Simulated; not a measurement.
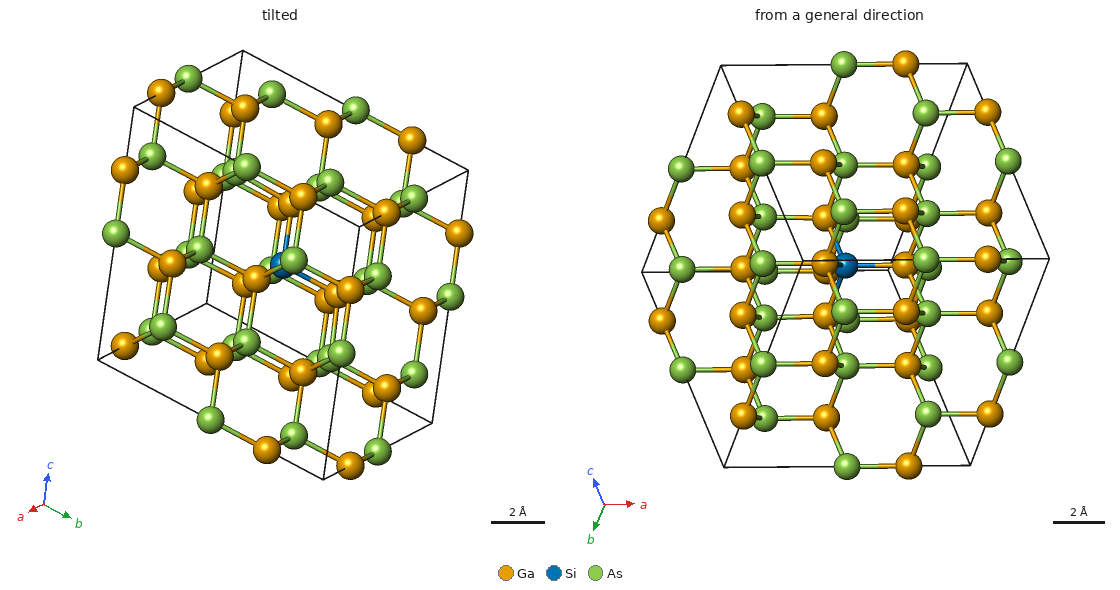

View slightly off an axis and from a general direction, drawn as a ball-and-stick model. The edges of the supercell are marked. The host is GaAs, in a cell of 32 sites, and the cell is neutral.

### Which defect is modelled here, and what are its neighbours?

Silicon on an arsenic site (a substitutional impurity). It is bonded to four Ga in a tetrahedral arrangement at about 2.4 Å.

Computational set-up: DFT LDA, scalar-relativistic, plane waves, PAW, plane waves up to 420 eV, k-mesh 3×3×3, Gaussian smearing of 0.02 eV, collinear spins.

### Does the defective cell carry a moment?

No net moment in this solution; with an odd number of electrons that comes from partly filled bands.

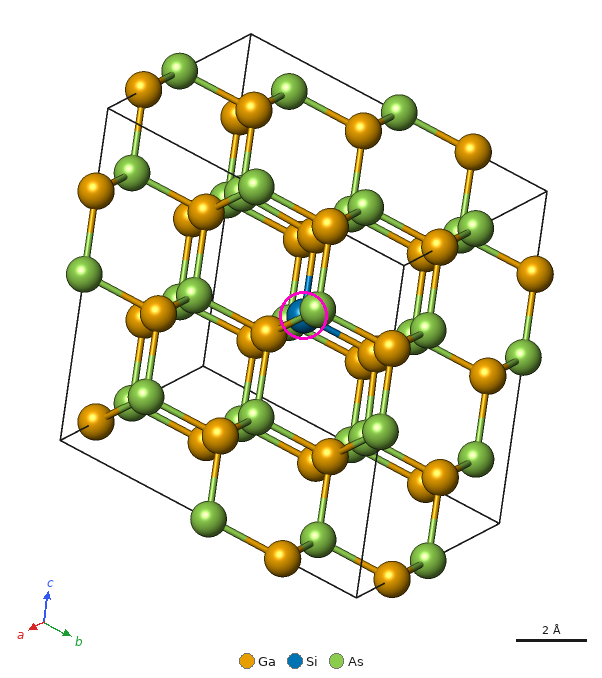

The same cell with a ring at the defect's site.

The atoms were relaxed in the host's cell with DFT LDA, scalar-relativistic, plane waves, PAW.

Timing: the LDA relaxation behind this (32 atoms in its input) needed 23 min of wall time on 4 threads of Intel Xeon at 2.1 GHz (Emerald Rapids), with a peak memory of 5.7 GiB. The machine was shared with other jobs. The program was a development build.
